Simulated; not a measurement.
# TaC: the spin part of the Knight shift

Aim: the contact shift that conduction electrons give to the nuclei of TaC, and how far it is converged.

Method: DFT, PBE, plane-wave PAW, default files (PAW set soft_2), collinear spin, scalar-relativistic.

The database entry behind the starting cell differs from later determinations by our own check (0.1 to 0.3 % short, probably kX units), so it need not match the best structure at ambient conditions.

**1. The starting structure**

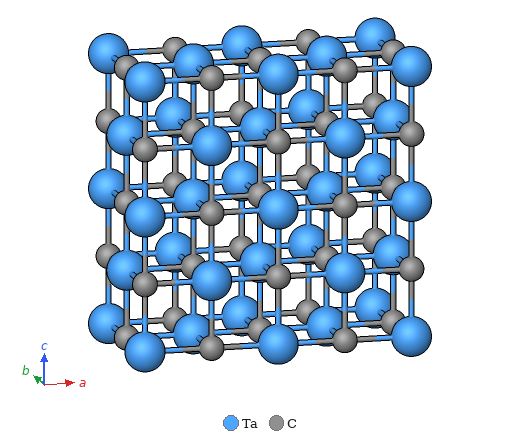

The cell as given, slightly off an axis (tantalum blue, carbon grey). 2×1×2 cells are drawn. This picture shows the conventional cell, with its axes. Some periodic images of atoms are drawn too.

The cell is an entry of the Crystallography Open Database; it need not be the form that is stable at ambient conditions.

**2. The crystal in a Zeeman field**

A field acting on the spins alone polarises the electrons at the Fermi level, and through exchange the cores. The spin density that this leaves at a nucleus gives the contact field (2μ₀/3) μB ρ_s, and its ratio to B is the isotropic contact shift K; the spin-dipolar anisotropy is not included. The field, 400 T, is far above laboratory fields so that the moment stands clear of numerical noise; it splits the spins by 46 meV, against a smearing of 100 meV. The net moment comes from states near the Fermi level, so the mesh must be dense.

Contents of input.yaml:

```yaml
crystal:
  lattice:
    - [0.0, 2.223, 2.223]
    - [2.223, 0.0, 2.223]
    - [2.223, 2.223, 0.0]
  atoms:
    - { symbol: Ta, position: [0.0, 0.0, 0.0] }
    - { symbol: C, position: [0.5, 0.5, 0.5] }
kpoints:
  mp_grid: { grid: [21, 21, 21] }
scf:
  lower_state_search: "off"
  occupations: { method: fermi_dirac, width: 0.1 }
  convergence: { dr2_threshold: 1.0e-10 }
hamiltonian:
  xc: pbe
output:
  efg: { contact_densities: true, quadrupole_moments_barn: { Ta: 3.17 } }
  forces: false
  dos: { de: 0.02 }
  write_density: true
  write_potential: true
  elf: true
  volumetric_format: npy
magnetization:
  spin_polarized: true
  magnetic_field: 400
```

Launch:

```console
$ dft run input.yaml --threads 4 --pin off --max-ram 8192MiB --backend cpu --events-out ev --progress --plain --runs-dir out
```

Numbers of over 12 decimals in the logs are rounded to 6 here.

The log of the run:

```text
[a pick of lines, long numbers rounded; other set-up, energy and force rows are left out]
Functional definition: PBE
Basis set: ecut = 420 eV, 411 PW (Γ)
Symmetry: 48 space group operations
k-points: 286 of 9261
SCF iter   1: F=—  HF=-10185.314473 eV  |F-HF|=—  |Δ(HF+E_count)|=         —  Δρ=5.67e-2 (↑5.67e-2 ↓5.67e-2)  dr2=3.87e0  dr2_m=2.63e-5  M=0.014 μB ∫|m|=0.014 μB  β_m=1.00  ethr=3.10e-3  ⟨swp⟩=5.6  Hψ=39042  notcnv=0
preconditioner: auto → none  [metal: Δε(μ)=0.019 eV  Ē_g=12.105 eV  σ=0.100 eV  W_gap=0.05  n_scr=8 (ndim 8)  ℏωp=23.8 eV  f_vac=0.000  D(μ)=0.59/eV (n_scr^D=0)  sad-step TF]
SCF iter   2: F=—  HF=-10184.644338 eV  |F-HF|=—  |Δ(HF+E_count)|=   6.70e-1  Δρ=3.18e-2 (↑3.18e-2 ↓3.18e-2)  dr2=1.19e0  dr2_m=8.21e-7  M=0.016 μB ∫|m|=0.016 μB  β_m=1.00  ethr=3.10e-3  ⟨swp⟩=2.0  Hψ=15417  notcnv=0  defer=307
SCF iter   3: F=—  HF=-10183.714616 eV  |F-HF|=—  |Δ(HF+E_count)|=   9.30e-1  Δρ=2.74e-2 (↑2.43e-2 ↓2.74e-2)  dr2=4.20e-2  dr2_m=1.16e-1  M=0.922 μB ∫|m|=0.922 μB  ethr=3.10e-3  ⟨swp⟩=2.5  Hψ=13404  notcnv=0  defer=307
SCF iter   4: F=—  HF=-10184.295969 eV  |F-HF|=—  |Δ(HF+E_count)|=         —  Δρ=2.37e-2 (↑2.37e-2 ↓2.04e-2)  dr2=3.00e-2  dr2_m=8.15e-2  M=0.164 μB ∫|m|=0.164 μB  β_m=0.30  ethr=2.47e-4  ⟨swp⟩=2.7  Hψ=17169  notcnv=0  defer=267
SCF iter   5: F=—  HF=-10184.335198 eV  |F-HF|=—  |Δ(HF+E_count)|=   3.92e-2  Δρ=1.73e-2 (↑1.73e-2 ↓1.51e-2)  dr2=1.38e-2  dr2_m=4.52e-2  M=0.130 μB ∫|m|=0.130 μB  β_m=0.30  ethr=1.77e-4  ⟨swp⟩=1.0  Hψ=7724  notcnv=0  defer=267
SCF iter   6: F=—  HF=-10184.359374 eV  |F-HF|=—  |Δ(HF+E_count)|=   2.42e-2  Δρ=1.12e-2 (↑1.12e-2 ↓1.11e-2)  dr2=1.72e-4  dr2_m=2.48e-2  M=0.104 μB ∫|m|=0.104 μB  β_m=0.30  ethr=8.09e-5  ⟨swp⟩=1.0  Hψ=7716  notcnv=0  defer=267
SCF iter   7: F=—  HF=-10184.371072 eV  |F-HF|=—  |Δ(HF+E_count)|=   1.17e-2  Δρ=8.33e-3 (↑8.24e-3 ↓8.33e-3)  dr2=1.05e-5  dr2_m=1.38e-2  M=0.084 μB ∫|m|=0.084 μB  β_m=0.30  ethr=1.01e-6  ⟨swp⟩=2.0  Hψ=12365  notcnv=0  defer=267
SCF iter   8: F=—  HF=-10184.377690 eV  |F-HF|=—  |Δ(HF+E_count)|=   6.62e-3  Δρ=6.22e-3 (↑6.20e-3 ↓6.22e-3)  dr2=1.52e-6  dr2_m=7.77e-3  M=0.068 μB ∫|m|=0.068 μB  β_m=0.30  ethr=6.17e-8  ⟨swp⟩=2.1  Hψ=13221  notcnv=0  defer=267
SCF iter   9: F=—  HF=-10184.386658 eV  |F-HF|=—  |Δ(HF+E_count)|=         —  Δρ=4.05e-4 (↑4.05e-4 ↓4.01e-4)  dr2=7.06e-7  dr2_m=3.21e-5  M=0.015 μB ∫|m|=0.015 μB  β_m=0.30  ethr=8.92e-9  ⟨swp⟩=6.8  Hψ=43686  notcnv=0  defer=10
SCF iter  10: F=—  HF=-10184.386674 eV  |F-HF|=—  |Δ(HF+E_count)|=   1.61e-5  Δρ=3.04e-4 (↑3.04e-4 ↓3.01e-4)  dr2=3.00e-7  dr2_m=1.82e-5  M=0.016 μB ∫|m|=0.016 μB  β_m=0.65  ethr=4.15e-9  ⟨swp⟩=2.0  Hψ=16881  notcnv=0  defer=10
SCF iter  11: F=—  HF=-10184.386696 eV  |F-HF|=—  |Δ(HF+E_count)|=   2.26e-5  Δρ=4.55e-5 (↑2.77e-5 ↓4.55e-5)  dr2=1.32e-6  dr2_m=5.68e-8  M=0.018 μB ∫|m|=0.018 μB  β_m=0.51  ethr=1.76e-9  ⟨swp⟩=2.4  Hψ=14275  notcnv=0  defer=10
SCF iter  12: F=—  HF=-10184.386696 eV  |F-HF|=—  |Δ(HF+E_count)|=   2.91e-7  Δρ=1.51e-5 (↑1.45e-5 ↓1.51e-5)  dr2=5.24e-9  dr2_m=4.12e-8  M=0.018 μB ∫|m|=0.018 μB  β_m=0.73  ethr=1.76e-9  ⟨swp⟩=2.3  Hψ=11489  notcnv=0  defer=10
SCF iter  13: F=—  HF=-10184.386696 eV  |F-HF|=—  |Δ(HF+E_count)|=   7.02e-8  Δρ=6.93e-6 (↑6.13e-6 ↓6.93e-6)  dr2=3.04e-10  dr2_m=8.43e-9  M=0.018 μB ∫|m|=0.018 μB  β_m=0.86  ethr=3.08e-11  ⟨swp⟩=2.0  Hψ=12925  notcnv=0  defer=10
SCF iter  14: F=—  HF=-10184.386696 eV  |F-HF|=—  |Δ(HF+E_count)|=   1.63e-8  Δρ=1.15e-6 (↑1.15e-6 ↓1.09e-6)  dr2=4.25e-11  dr2_m=2.43e-10  M=0.018 μB ∫|m|=0.018 μB  β_m=0.93  ethr=1.00e-12  ⟨swp⟩=4.8  Hψ=23945  notcnv=0
SCF iter  15: F=-10184.386696 eV  HF=-10184.386696 eV  |F-HF|=1.82e-11  |Δ(HF+E_count)|=  2.69e-10  Δρ=2.22e-7 (↑2.22e-7 ↓1.83e-7)  dr2=1.61e-11  dr2_m=4.49e-12  M=0.018 μB ∫|m|=0.018 μB  β_m=0.87  ethr=1.00e-12  ⟨swp⟩=3.0  Hψ=17067  notcnv=0
SCF iter  16: F=-10184.386696 eV  HF=-10184.386696 eV  |F-HF|=0.00e0  |Δ(HF+E_count)|=  7.28e-12  Δρ=2.32e-8 (↑1.75e-8 ↓2.32e-8)  dr2=4.19e-14  dr2_m=7.34e-14  M=0.018 μB ∫|m|=0.018 μB  ethr=1.00e-12  ⟨swp⟩=1.0  Hψ=19054  notcnv=0
SCF converged after 16 iterations
Magnetization: 0.0183 μB (8.5091 up, 8.4909 down)
Absolute magnetization: 0.0183 μB (∫|ρ↑−ρ↓|, with the PAW one-centre terms)
Per-site moments (μB) at R_I (Å): [(0.00650245, 0.9169875), (0.00368645, 0.9169875)]
Free energy (F): -10184.386696 eV
Fermi energy:    20.161232 eV
--- PAW observables at the nuclei: V_zz in 10²¹ V/m², potentials from the cell's mean, atoms counted from 1 ---
  atom   1  Ta V_zz =    -0.000000   η = 0.0000   by run symmetry: forbidden   C_q = -0.0000 MHz
            electrostatic potential = -14500.613067 V   contact ρ = 8154446.828100 e/Å³   contact ρ_s (e/Å³): all electrons +0.043377, valence +0.051161
  atom   2  C  V_zz =    -0.000000   η = 0.0000   by run symmetry: forbidden
            electrostatic potential = -431.043949 V   contact ρ = 868.452293 e/Å³   contact ρ_s (e/Å³): all electrons +0.003402, valence +0.005993
--- Band table (eV; the first three rows and the last of 572) ---
  k-point 0 ↑: bands = ["-48.5953", "-14.8660", "-14.8660", "-14.8660", "5.2877", "18.7886", "18.7886", "18.7886", "19.6343", "19.6343", "19.6343", "20.8047", "20.8047", "26.7392"]
  k-point 1 ↑: bands = ["-48.5943", "-14.8834", "-14.8677", "-14.8677", "5.3522", "18.3924", "18.6632", "18.6632", "19.3383", "19.3383", "19.8906", "21.3544", "21.3544", "26.8673"]
  k-point 2 ↑: bands = ["-48.5912", "-14.9336", "-14.8727", "-14.8727", "5.5426", "17.6575", "18.0930", "18.0930", "19.3202", "19.3202", "20.2416", "22.3230", "22.3230", "27.2212"]
  k-point 285 ↓: bands = ["-48.4805", "-15.2874", "-15.2527", "-15.0745", "8.3368", "14.7270", "15.1614", "15.2877", "21.5791", "22.0069", "24.3490", "25.2789", "26.6887", "32.7566"]
```

It took 6.8 s on 4 threads of Arm Neoverse V1, shared host; peak memory 0.45 GiB; 24 s of CPU time.

The moment is 0.0183 μB a cell, a spin susceptibility of 12.8 × 10⁻⁶ emu per mole of atoms. With 7.769 T for 1 e/Å³:

| site | nucleus | contact shift (ppm) | from valence states | rest (mostly cores) |
| --- | --- | --- | --- | --- |
| Ta | 181Ta | 843 | 994 | -151 |
| C | 13C | 66 | 116 | -50 |

The split depends on the files: semicore shells that they treat as valence count in the first part.

**3. Is the response linear?**

The shift is a ratio that holds only while the moment grows in step with the field, so the field is doubled.

Changes to input.yaml since step 2:

```diff
@@ -19,9 +19,4 @@
   forces: false
-  dos: { de: 0.02 }
-  write_density: true
-  write_potential: true
-  elf: true
-  volumetric_format: npy
 magnetization:
   spin_polarized: true
-  magnetic_field: 400
+  magnetic_field: 800
```

The log of the run:

```text
[a pick of lines, long numbers rounded; other set-up, energy and force rows are left out]
[...]
Basis set: ecut = 420 eV, 411 PW (Γ)
Symmetry: 48 space group operations
k-points: 286 of 9261
[...]
SCF converged after 17 iterations
Magnetization: 0.0365 μB (8.5182 up, 8.4818 down)
Absolute magnetization: 0.0365 μB (∫|ρ↑−ρ↓|, with the PAW one-centre terms)
Per-site moments (μB) at R_I (Å): [(0.012983, 0.9169875), (0.00733564, 0.9169875)]
Free energy (F): -10184.387331 eV
Fermi energy:    20.161482 eV
[...]
atom   1  Ta V_zz =    -0.000000   η = 0.0000   by run symmetry: forbidden   C_q = -0.0000 MHz
[...]
atom   2  C  V_zz =    +0.000000   η = 0.0000   by run symmetry: forbidden
[...]
```

The job ended after 6.3 s (4 threads; peak memory 0.45 GiB).

The moment goes from 0.0183 to 0.0365 μB, a factor of 1.99, and the shift of Ta from 843 to 832 ppm. The response is linear on all sites, to 3 % of the larger of shift and valence part or 3 ppm; the largest move is -10 ppm, on Ta.

**4. Other settings**

Each row names what differs in the settings from the first run, the PAW files staying the same unless named (PBE, default files (PAW set soft_2), mesh 21×21×21, fermi dirac smearing of 0.1 eV, cutoff 420 eV, 400 T). Shifts in ppm; times on 4 threads of Arm Neoverse V1, shared host.

| run | time | χ_s (10⁻⁶ emu/mol) | Ta | C |
| --- | --- | --- | --- | --- |
| first run | 6.8 s | 12.8 | 843 | 66 |
| fermi dirac 0.15 eV | 6.1 s | 12.3 | 664 | 62 |
| mesh 15×15×15 | 3.2 s | 15.4 | 811 | 83 |
| mesh 11×11×11 | 2.3 s | 12.3 | 1650 | 99 |
| mesh 26×26×26 | 9.8 s | 12.1 | 502 | 59 |

**5. What came out**

```
181Ta contact shift : 843 ppm
13C contact shift   : 66 ppm
spin susceptibility : 12.8 × 10⁻⁶ emu per mole of atoms
```

In words: The spin part of the Knight shift is 843 ppm on Ta and 66 ppm on C in the first run. For its size, with shifts under 60 ppm counted as 60, Ta moves most with the settings. Widening the smearing to 0.15 eV changes the shift of Ta by -21 %. The finer mesh 26×26×26 changes the shift of Ta by -40 %; at least one site moves by over 5 %, so the first run is not converged in the mesh. Over the rows of this table on the first cell the shift spans 502 to 1650 ppm on Ta and 59 to 99 ppm on C. 2 further runs of this session (failed, refused or on trial settings) are not shown. The orbital shift is left out; on d- and f-block metals such as Ta it can be large. Spin-orbit coupling is missing.

[Logs are printed without paths, hosts, clocks, repeated set-up lines and the standing remarks that a program may print on its own settings, such as how far it seeks lower states.]

[Hosts, paths, dates, database ids (printed as entryN), source tags and the programs' standing remarks are cut or masked in the printed files.]
